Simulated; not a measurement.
# SiC (F-43m): V_C, q = −2, part 2 of 2

Wanted: the geometry of V_C at charge −2 in SiC (F-43m), and the states that it brings. We take a cell of 54 host atoms with 1 C taken out.

Plane-wave PAW DFT, r2SCAN; relaxation and single points of a defect supercell at fixed charge in a uniform background.

So far. Step 2 (Geometry, r2SCAN): Among the atoms that came to bonding distance: Si27–Si44 2.48 Å (from 3.08); Si28–Si44 2.47 Å (from 3.08); Si32–Si44 2.47 Å (from 3.08).

## Step 3: Single point on the relaxed structure

Level of this step: plane-wave PAW DFT, r2SCAN; single point of a charged defect supercell on the structure relaxed with r2SCAN.

This run also reports how far each state near the gap is spread.

The input, qm2.point/input.yaml:

```yaml
crystal:
  checkpoint: "../qm2.relax.run"
  host: checkpoint
total_charge: -2
basis:
  ecutwfc: 500
  xc_grid: 2
hamiltonian:
  xc: r2scan
kpoints:
  mp_grid: { grid: [2, 2, 2], shift: [0.5, 0.5, 0.5] }
scf:
  occupations: { method: fixed }
  max_iter: 100
output:
  forces: true
  eigenvalues: true
  charged_corrections:
    epsilon: 7.01
    static_epsilon: 10.34
    defect_position: [0.416667, 0.416667, 0.416667]
  eigenstates: { localisation: true }
  populations: true
checkpoint:
  read: "../qm2.relax.run"
  write: "../qm2.point.run"
  compress: false
  write_wavefunctions: false
  write_every: 100000
```

Run with:

```sh
$ dft run input.yaml --threads 4 --pin off --max-ram 7536MiB --backend cpu --events-out ev --progress --plain --runs-dir out
```

Numbers of over 12 decimals in the logs are rounded to 6 here.

The program printed:

```text
[...]
crystal.checkpoint: the structure is that of <dir>, a `relax` run, at its step 13: its result, under r2scan at a charge of -2 e; 53 atoms read, 0 with a starting moment; crystal.structure_sha256 for this input is
[...]
Crystal: 53 atoms, lattice volume = 558.130 Å³
Basis set: ecut = 500 eV, 14163 PW (Γ), exchange–correlation on 144×144×144 points (8 copies of the dense FFT grid, shifted against one another)
Bands: 160, of which v1, the nominal top of the filled ones, is band 107 counted from 1 (106 counted from 0)
Symmetry: 1 space group operations
[...]
k-points: 4 of 8 (time reversal used)
[...]
SCF iter   1: F=—  HF=-23786.806077 eV  |F-HF|=—  |Δ(HF+E_count)|=         —  Δρ=1.01e-6  dr2=4.90e-9  dr2_τ=5.48e-10  ethr=7.25e-12  ⟨swp⟩=3.0  Hψ=1496  notcnv=0
[...]
SCF iter   2: F=-23786.806077 eV  HF=-23786.806077 eV  |F-HF|=1.37e-9  |Δ(HF+E_count)|=   2.12e-9  Δρ=6.23e-7  dr2=1.84e-9  dr2_τ=3.65e-11  ethr=2.29e-12  ⟨swp⟩=2.0  Hψ=1084  notcnv=0
SCF 1 converged in 2 iterations: F = -23786.806077 eV  dr2 = 1.84e-9
[...]
SCF converged after 2 iterations
Free energy (F): -23786.806077 eV
[...]
Internal energy: -23786.806077 eV  (E = F + TS)
E sigma→0 (E₀):  -23786.806077 eV
Fermi energy:    11.077036 eV
[...]
--- Forces (eV/Å), atoms counted from 1 ---
  atom   1  Si    -0.00333799     0.00040407    -0.00088673
  atom   2  C      0.00283405    -0.00144837     0.00244922
  [... 7 atoms left out ...]
  atom  10  C     -0.00390029    -0.00462318    -0.00406646
  [... 1 atom left out ...]
  atom  12  C     -0.00639997     0.00179895     0.00365691
  [... 3 atoms left out ...]
  atom  16  C      0.00081300    -0.00622328     0.00535575
  [... 10 atoms left out ...]
  atom  27  Si     0.01324675    -0.01297113    -0.00056221
  atom  28  Si     0.00608162    -0.00330673    -0.00548487
  [... 3 atoms left out ...]
  atom  32  Si     0.00077478    -0.00010406    -0.00438115
  [... 6 atoms left out ...]
  atom  39  C      0.00556618     0.00159685    -0.01000964
  [... 3 atoms left out ...]
  atom  43  C      0.00752653     0.01263913     0.00310756
  atom  44  Si    -0.00796005    -0.01086345     0.00278338
  atom  45  C      0.00201272    -0.00367121    -0.00277100
  [... 8 atoms left out ...]
  max |Σ_I F_I| component: 2.06e-3 eV/Å
--- Charged-cell corrections in eV (Makov–Payne, q = -2.000 e, ε = 7.010 of the electrons, 10.340 with the ions) ---
[...]
E_corr1          = +1.441202  (monopole, q²α_M/2εL)
  F Makov-Payne    = n/a  (the rows are of the electrons' constant alone; dft place-levels tells what screens the charge)
[...]
--- Band table (eV) ---
[...]
[... further k-points left out ...]
--- Löwdin populations: 53 sites ---
  site symbol       q [e]
     0     Si      2.9237
     1      C      5.0348
  [... 7 atoms left out ...]
     9      C      4.9912
  [... 1 atom left out ...]
    11      C      4.9895
  [... 3 atoms left out ...]
    15      C      4.9895
  [... 10 atoms left out ...]
    26     Si      3.3573
    27     Si      3.3576
  [... 3 atoms left out ...]
    31     Si      3.3579
  [... 6 atoms left out ...]
    38      C      5.0270
  [... 3 atoms left out ...]
    42      C      5.0272
    43     Si      3.5088
    44      C      5.0279
  [... 8 atoms left out ...]
  spilling = 0.010947 (of n_electrons = 214.000000)
```

It took 21 s on 4 threads of Arm Neoverse V1, shared host; peak memory 2.3 GiB.

States next to the filling edge at the first k-point, on the run's own zero (eigenstates.tsv). The participation number counts the atoms that a state is spread over, of 53; bands count from 0.

| spin | band | energy (eV) | occupation | participation | largest share on | share |
| --- | --- | --- | --- | --- | --- | --- |
| both | 101 | 8.623 | 2.00 | 27.2 | C45 | 0.12 |
| both | 102 | 8.734 | 2.00 | 24.0 | C43 | 0.10 |
| both | 103 | 8.966 | 2.00 | 36.3 | C18 | 0.04 |
| both | 104 | 8.993 | 2.00 | 28.2 | C39 | 0.07 |
| both | 105 | 10.593 | 2.00 | 11.0 | Si27 | 0.20 |
| both | 106 | 11.077 | 2.00 | 11.1 | Si32 | 0.15 |
| both | 107 | 12.032 | 0.00 | 48.5 | Si28 | 0.03 |
| both | 108 | 12.035 | 0.00 | 46.6 | Si27 | 0.05 |
| both | 109 | 12.182 | 0.00 | 48.1 | Si1 | 0.03 |
| both | 110 | 12.573 | 0.00 | 29.2 | Si44 | 0.09 |
| both | 111 | 12.769 | 0.00 | 50.5 | Si32 | 0.03 |

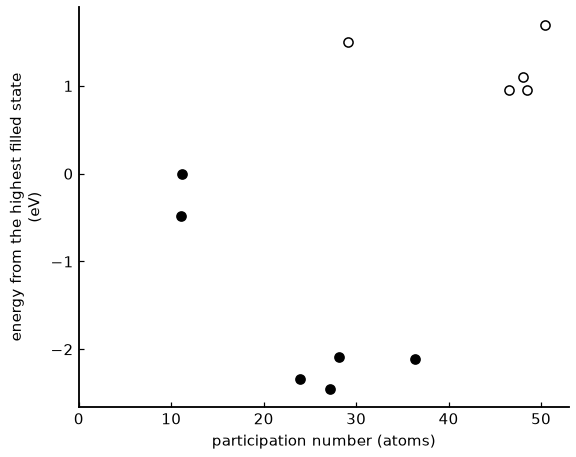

States next to the filling edge at the first k-point: energy against spread. Filled marks are occupied, open marks empty.

Under r2SCAN at the first k-point of a 2×2×2 shifted mesh, the highest filled state is spread over 11 of 53 atoms, and the lowest empty one, 0.96 eV above it, is spread over 48 of 53 atoms.

Löwdin populations of the atoms near the centre, and their excess over far atoms of the same element, which can also hold differences between inequivalent host sites (the log counts sites from 0):

```
atom  distance from the centre (Å)  electrons  excess
Si44                          1.25      3.509   0.584
Si32                          1.84      3.358   0.433
Si28                          1.84      3.358   0.432
Si27                          1.84      3.357   0.432
 C16                          3.02      4.989  -0.048
 C12                          3.02      4.990  -0.048
 C10                          3.03      4.991  -0.046
 C45                          3.03      5.028  -0.009
```

From the caveats of place-levels on the r2SCAN run of this state at a 2×2×2 shifted mesh, each cut to its opening words:

- charge −2: it parts from the run that its charge is read beside by 2 carriers, of which the mean alone is read, by its potential at epsilon 7.01, taken for that of held [...]
- charge −2: a band-filling correction moves a carrier to the host's band edge, which changes its energy by -0.650 eV
- charge −2: its alignment with the host at atomic sites is doubtful: the mean over the far sites moves by +0.1237 eV from their farther parts to their nearer, more than [...]

## Step 4: Summary of results

```json
{
 "charge": "−2",
 "total moment": "none, the run has no spin polarisation",
 "energy gained in the first finished relaxation of this state as set up": "2.10 eV, from the randomly displaced start",
 "largest displacement from the ideal sites": "0.64 Å",
 "atoms nearest to the centre": "Si 1.25, Si 1.84, Si 1.84, Si 1.84, C 3.02, C 3.02, C 3.03, C 3.03, C 3.04, C 3.04 Å",
 "highest filled state at the first k-point": "spread over 11 of 53 atoms",
 "lowest empty state at the first k-point": "0.96 eV above it, spread over 48 of 53 atoms"
}
```

**Reading.** At charge −2 the cell relaxes by 2.10 eV from its start (a figure that depends in part on that start) in its first finished relaxation; after the last one (r2SCAN) atoms stand up to 0.64 Å from the ideal sites; at the first k-point the highest filled state is spread over 11 of 53 atoms and the lowest empty one lies 0.96 eV above it. place-levels (r2SCAN) holds charge −2 at 0 μB (lowest) and 2 μB (0.18 eV over the lowest), and puts (0/−2) at 2.16 eV (with band filling) above the valence top, with a gap of 1.71 eV. The energy fell by 2.100 eV from the randomly displaced start; against the sites as typed, Si44 ends farthest off, by 0.64 Å, once the mean shift is taken out. Against a neutral run at the same places, place-levels reads the difference in charge as narrow (1.30 Å where it is widest against the cell, wide from 1.31 Å); the carrier so read can be that of either run. Under r2SCAN at a 2×2×2 shifted mesh, the place-levels run that reads this state adds a band-filling term of -0.65 eV, which it does where it finds carriers beyond a band edge of the host. Keep in mind: r2SCAN makes the gap too small and tends to spread out bound carriers.

[Logs are printed without paths, hosts, clocks, repeated set-up lines and the standing remarks that a program may print on its own settings, such as how far it seeks lower states.]

[Hosts, paths, dates, database ids (printed as entryN), source tags and the programs' standing remarks are cut or masked in the printed files.]

[A defect's name tells the site on which it was built; relaxed atoms can leave that site.]

[For some hosts the program warned that the k-mesh of the response run may be too coarse for force constants and the static dielectric constant; such warnings are not shown here.]
